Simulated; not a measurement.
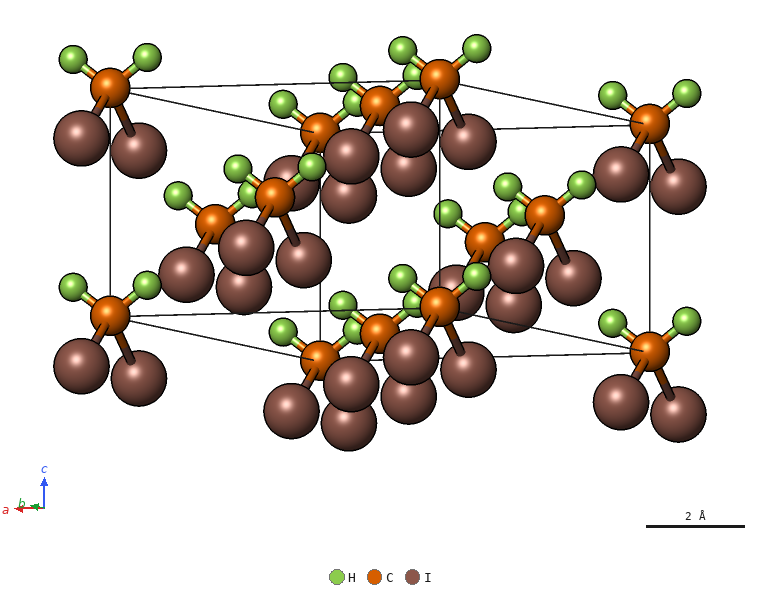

Fig. 1: The structure as given in the input (ball-and-stick view of the cell 4 times as large as that of the calculation, set on its symmetry axes, seen at an oblique angle). Near neighbours in the crystal (not all of them lie inside the picture): H has 1 C at 1.01 Å; C has 2 H at 1.01 Å and 2 I at 2.12 Å; I has 1 C at 2.12 Å.

**Run report: CH₂I₂, single-point calculation**

The run: single-point calculation of CH₂I₂ (Fmm2, 5 atoms in the cell). Method and program: DFT PBE+D3(BJ), scalar-relativistic, plane waves, PAW, no spin polarisation.

The structure derives from an entry of the Crystallography Open Database. Figures and captions count atoms from 1; the log counts them from 0 in places.

## Input
```yaml
crystal:
  lattice:
    - [0.0, 6.456, 2.3465]
    - [3.59095, 0.0, 2.3465]
    - [3.59095, 6.456, 0.0]
  atoms:
    - { symbol: H, position: [0.75379, 0.97861, 0.24621] }
    - { symbol: H, position: [0.97861, 0.75379, 0.02139] }
    - { symbol: C, position: [0.99552, 0.99552, 0.00448] }
    - { symbol: I, position: [0.38086, 0.10724, 0.89276] }
    - { symbol: I, position: [0.10724, 0.38086, 0.61914] }
basis:
  ecutwfc: 420
kpoints:
  mp_grid: { grid: [6, 6, 6] }
hamiltonian:
  xc: pbe
  dispersion: d3bj
scf:
  occupations: { method: gaussian, width: 0.1 }
output:
  forces: true
  stress: true
  eigenvalues: true
```

Machine: 2 threads of Arm Neoverse V2, 24 GiB of memory available, shared host.

Launched with:
```bash
dft run input.yaml --threads 2 --pin off --max-ram 5120MiB --backend cpu --events-out ev --progress --plain --runs-dir out
```

## Log
```
Engine: dft, aarch64-unknown-linux-gnu
Pseudopotentials: kind: paw
Pseudopotential: H, paw, valence charge 1, recommended cutoff 420 eV (normal), H.paw
Pseudopotential: C, paw, valence charge 4, recommended cutoff 420 eV (normal), C.paw
Pseudopotential: I, paw, valence charge 17, recommended cutoff 420 eV (normal), I.paw
Functional definition: PBE
  parameter kappa = 0.804
  parameter beta = 0.06672455060314922
  exchange = pbe_x(kappa = kappa, mu = beta*pi^2/3)
  correlation = pbe_c(beta = beta)
Crystal: 5 atoms, lattice volume = 108.799 Å³
Basis set: ecut = 420 eV, 2127 PW (Γ), exchange–correlation on 96×60×100 points (8 copies of the dense FFT grid, shifted against one another)
Bands: 25, of which v1, the nominal top of the filled ones, is band 20 counted from 1 (19 counted from 0)
Symmetry: 4 space group operations
Space group: Fmm2 (ITA 42), of the structure as read, at distance tolerance 4.8e-5 Å
k-points: 46 of 216 (time reversal used)
Non-local potential: H, projectors of the file, l = 0: 2, l = 1: 1
Non-local potential: C, projectors of the file, l = 0: 2, l = 1: 2, l = 2: 1
Non-local potential: I, projectors of the file, l = 0: 2, l = 1: 2, l = 2: 2, l = 3: 2
PAW form: soft (Blöchl's): semilocal exchange-correlation on the pseudo side does not see the compensation charge
PAW one-centre angular grid: H, 110 points (default); XC on 64 Gauss nodes
PAW one-centre angular grid: C, 110 points (default); XC on 64 Gauss nodes
PAW one-centre angular grid: I, 590 points (default); XC on 64 Gauss nodes
Initial density: superposition of atomic densities (neutral atoms: chi_scale 0, normalization atom), corrected by the library's trained network
Initial wavefunctions: pseudopotential atomic-orbital guess
Functional: x = pbe(κ = 0.804, μ = 0.2195149727645171), c = pbe(β = 0.06672455060314922)
SCF iter   1: F=—  HF=-15308.509946 eV  |F-HF|=—  |Δ(HF+E_count)|=         —  Δρ=1.14e-3  dr2=8.77e-4  ethr=1.77e-3  ⟨swp⟩=7.0  Hψ=5955  notcnv=0
preconditioner: auto → Resta (q_TF=auto, 2.309 Å⁻¹)  ε∞=3.0  [insulator: Δε(μ)=2.894 eV  Ē_g=11.229 eV  σ=0.100 eV  W_gap=1.00  n_scr=26 (ndim 8)  ℏωp=15.9 eV  f_vac=0.067  D(μ)=0.00/eV (n_scr^D=0)  ε∞_Penn≈3.0]
SCF iter   2: F=—  HF=-15308.510404 eV  |F-HF|=—  |Δ(HF+E_count)|=   4.58e-4  Δρ=6.88e-4  dr2=4.15e-4  ethr=2.19e-6  ⟨swp⟩=2.0  Hψ=2453  notcnv=0
SCF iter   3: F=—  HF=-15308.510640 eV  |F-HF|=—  |Δ(HF+E_count)|=   2.36e-4  Δρ=3.28e-4  dr2=4.86e-5  ethr=1.04e-6  ⟨swp⟩=2.0  Hψ=1502  notcnv=0
automatic band count: iteration 3 solves 24 bands in place of 25: the levels show a gap, and the empty bands left out lie too high to hold charge; the band table lists the bands solved (type scf.n_extra_bands for more)
SCF iter   4: F=—  HF=-15308.510819 eV  |F-HF|=—  |Δ(HF+E_count)|=   1.79e-4  Δρ=1.46e-4  dr2=1.38e-5  ethr=1.22e-7  ⟨swp⟩=2.0  Hψ=1564  notcnv=0
SCF iter   5: F=—  HF=-15308.510850 eV  |F-HF|=—  |Δ(HF+E_count)|=   3.13e-5  Δρ=5.53e-5  dr2=5.78e-6  ethr=3.46e-8  ⟨swp⟩=2.0  Hψ=1564  notcnv=0
SCF iter   6: F=—  HF=-15308.510851 eV  |F-HF|=—  |Δ(HF+E_count)|=   5.24e-7  Δρ=1.49e-5  dr2=4.72e-7  ethr=1.45e-8  ⟨swp⟩=2.4  Hψ=1447  notcnv=0
SCF iter   7: F=-15308.510851 eV  HF=-15308.510851 eV  |F-HF|=2.30e-9  |Δ(HF+E_count)|=   4.29e-8  Δρ=1.38e-6  dr2=2.20e-9  ethr=2.50e-10  ⟨swp⟩=4.8  Hψ=5675  notcnv=0
SCF 1 converged in 7 iterations: F = -15308.510851 eV  dr2 = 2.20e-9
  greatest PAW one-centre occupation: 0.999 electrons in one spin orbital (limit 2), on the I atom at site 3 (counted from 0), in its partial waves of l = 2
```

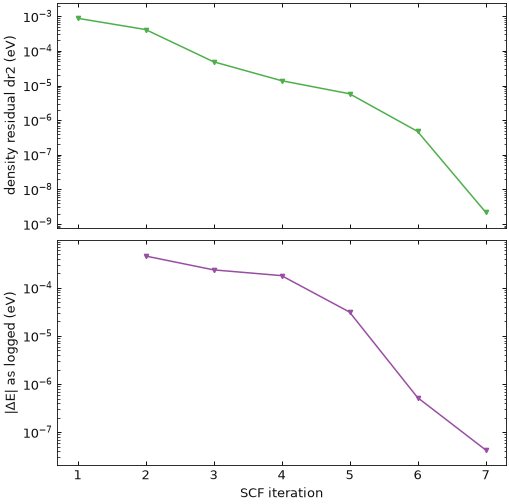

Fig. 2: Convergence of the self-consistent field: density residual dr2 and size of the energy change against the SCF iteration. The residual falls at every step.

```
SCF converged after 7 iterations
Free energy (F): -15308.510851 eV
Harris-Foulkes:  -15308.510851 eV  (|F-HF|=2.30e-9)
Internal energy: -15308.510851 eV  (E = F + TS)
E sigma→0 (E₀):  -15308.510851 eV
Fermi energy:    5.159816 eV
--- Per-component energies (eV) ---
  E_band       = -841.926682
  E_kinetic    = 498.654232
  E_local      = -4475.844057  (includes V_loc(G=0)·N_el)
  E_nonlocal   = -150.316658
  E_hartree    = 2232.899079
  E_xc         = -322.251065
  E_vxc        = -339.851991  (∫ρ·V_xc dr)
  E_paw        = -9732.572595  (= ΣΔE_a)
  E_vpaw       = -840.363335  (= ΣTr[D̂ρ^β])
  E_aug_tail   = -0.002936  (compensation charges beyond the density's cutoff)
  E_ewald      = -3358.293650
  E_disp       = -0.783199  (pairwise vdW)
  E_smearing   = -0.000000  (= −TS)
  E_closure    = 0.000000  (closes the sum)
  Σ components = -15308.510851   (vs F -15308.510851, Δ=0.00e0)
--- Forces (eV/Å), atoms counted from 1 ---
  atom   1  H      3.08753741     0.00000000    -1.71517902
  atom   2  H     -3.08753741     0.00000000    -1.71517902
  atom   3  C      0.00000000     0.00000000     3.04560085
  atom   4  I      0.00000000     0.41471751     0.19240313
  atom   5  I      0.00000000    -0.41471751     0.19240313
  max |Σ_I F_I| component: 4.91e-5 eV/Å
--- Stress (GPa, compression-positive) ---
        7.359261       0.000000       0.000000
        0.000000       1.666424       0.000000
        0.000000       0.000000       3.553789
  P = ⅓ Tr σ = 4.1932 GPa (41.932 kbar)
--- Band table (eV; the first three rows and the last of 46) ---
  k-point 0: bands = ["-40.6179", "-40.6156", "-40.5311", "-40.5287", "-40.5044", "-40.5033", "-40.2331", "-40.2330", "-40.2328", "-40.2322", "-10.6160", "-8.0076", "-6.5779", "-1.7445", "-1.1341", "0.4062", "2.6727", "3.4822", "3.6103", "3.7127", "6.7567", "8.5925", "9.1038", "9.8066"]
  k-point 1: bands = ["-40.6181", "-40.6154", "-40.5312", "-40.5286", "-40.5044", "-40.5033", "-40.2330", "-40.2329", "-40.2328", "-40.2322", "-10.5470", "-8.0149", "-6.5729", "-1.8379", "-1.1490", "0.2331", "2.7484", "3.2872", "3.3257", "3.6128", "6.6847", "8.4274", "9.5698", "10.4730"]
  k-point 2: bands = ["-40.6184", "-40.6151", "-40.5314", "-40.5284", "-40.5043", "-40.5033", "-40.2330", "-40.2328", "-40.2327", "-40.2322", "-10.3991", "-8.0224", "-6.6000", "-2.0207", "-1.0538", "-0.0729", "2.3584", "2.8258", "3.1388", "3.5005", "7.0001", "8.3093", "9.6932", "10.6729"]
  k-point 45: bands = ["-40.6192", "-40.6142", "-40.5319", "-40.5278", "-40.5041", "-40.5034", "-40.2328", "-40.2328", "-40.2324", "-40.2323", "-10.2631", "-8.1226", "-6.2567", "-2.5538", "-0.5021", "-0.0763", "1.5065", "2.0651", "2.9852", "3.1220", "6.7971", "7.7419", "10.5874", "11.2660"]
```

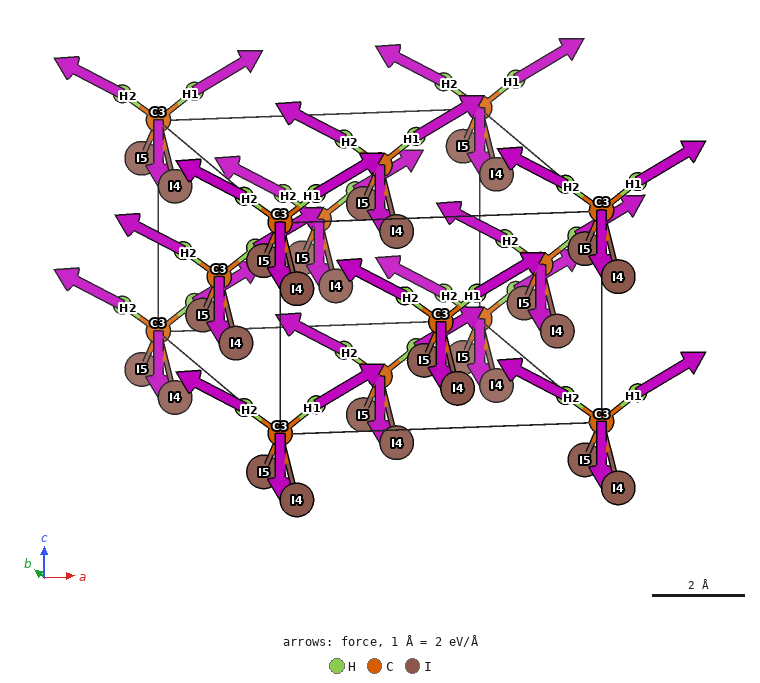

Fig. 3: Forces on the atoms as pink arrows (ball-and-stick view of the cell 4 times as large as that of the calculation, set on its symmetry axes, seen slightly off an axis; atoms are numbered from 1 in the order of the input). The largest act on H1, H2 (3.53 eV/Å); C3 (3.05 eV/Å). The geometry is not a stationary point of this energy.

## Summary

- outcome: converged
- space group (tolerance 0.01 Å): Fmm2 (42)
- electrons treated: 40
- free energy: −15308.5109 eV
- Fermi energy: 5.160 eV
- gap on the k-point mesh: 2.90 eV
- pressure: 4.19 GPa
- largest force (length of the vector): 3.532 eV/Å
- wall time: 4.5 s (CPU time 8.8 s)
- peak memory: 0.4 GiB
